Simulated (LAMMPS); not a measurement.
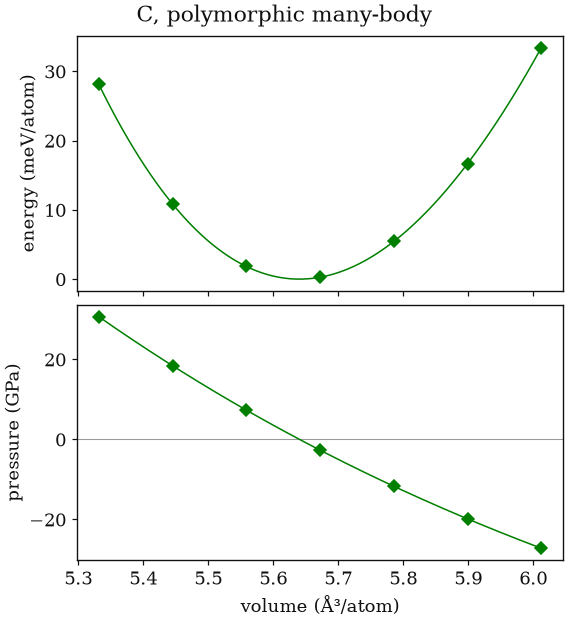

The plot gives the computed energy and pressure against volume for C, space group P6_3/mmc (No. 194).

Cell as given: a = 2.522 Å, b = 2.522 Å, c = 8.237 Å, α = 90.00°, β = 90.00°, γ = 120.00°; 8 atoms.

How it was computed, with LAMMPS 22 Jul 2025 update 4: interatomic potential or force field; energies at scaled volumes of the given cell, shape and fractions fixed unless a setting frees them, counted from the fit's minimum, third-order Birch-Murnaghan fit.

```
   setting                  value
    method  polymorphic many-body
potentials        FeCH_BOP_I.poly
```

How stiff is the solid, and where is its volume at rest?

Answer. A third-order Birch–Murnaghan fit gives V0 = 5.64 Å³/atom, B0 = 486 GPa and B′ = 4.1.

What does the pressure do across the range?

Answer. It falls from 30.64 GPa at volume 5.3317 Å³/atom to −27.22 GPa at 6.0124 Å³/atom, and changes sign near 5.64 Å³/atom.

Keep in mind: shape and atomic fractions are frozen while scaling, which makes layered, chain and framework solids too stiff.

Cost: the LAMMPS run behind this took 0.11 s on one thread of AMD EPYC 9R45 (Zen 5). Command: `lmp -in in.lammps -log none -nocite`. The host was shared with other jobs.
